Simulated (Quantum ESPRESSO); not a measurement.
# Infrared spectrum of BaTe from first principles

BaTe (space group Pm3̄m, No. 221), with a = 4.129 Å. Zone-centre modes computed with LDA in Quantum ESPRESSO (a plane-wave cutoff of 1116 eV and 6 × 6 × 6 k-points), at the computed lattice constants. Each line is drawn with a width of 4 cm⁻¹, chosen for the plot; the lines are those of transverse modes, and the longitudinal ones of polar modes lie higher.

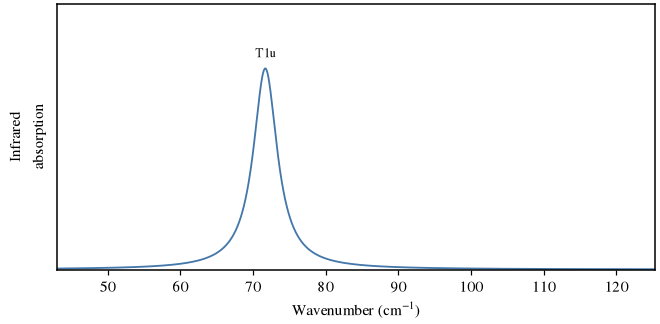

With two atoms in the primitive cell there are 3 optical modes. The two transverse ones lie at 71.7 cm⁻¹; the longitudinal one is lifted by its electric field.

BaTe normally takes another structure (Fm3̄m).

Wall times in the study that this comes from, which may hold more runs than are used here (LDA, BaTe, 2 atoms, k-mesh 6×6×6, cutoff 82 Ry), on shared hosts:

| program | run | hardware | wall time |
| --- | --- | --- | --- |
| Quantum ESPRESSO's pw.x | SCF | 4 MPI ranks of Arm Neoverse V1 | 8.8 s |
| Quantum ESPRESSO's ph.x | phonons by linear response | 4 MPI ranks of Arm Neoverse V1 | 3.1 min |
| Quantum ESPRESSO's dynmat.x | zone-centre modes, IR and Raman | 1 thread of Arm Neoverse V1 | 0.45 s |

Each time is that of one step. Some steps read the files of earlier runs, which need not all be listed here.

[This study's Quantum ESPRESSO runs used version 7.5.]
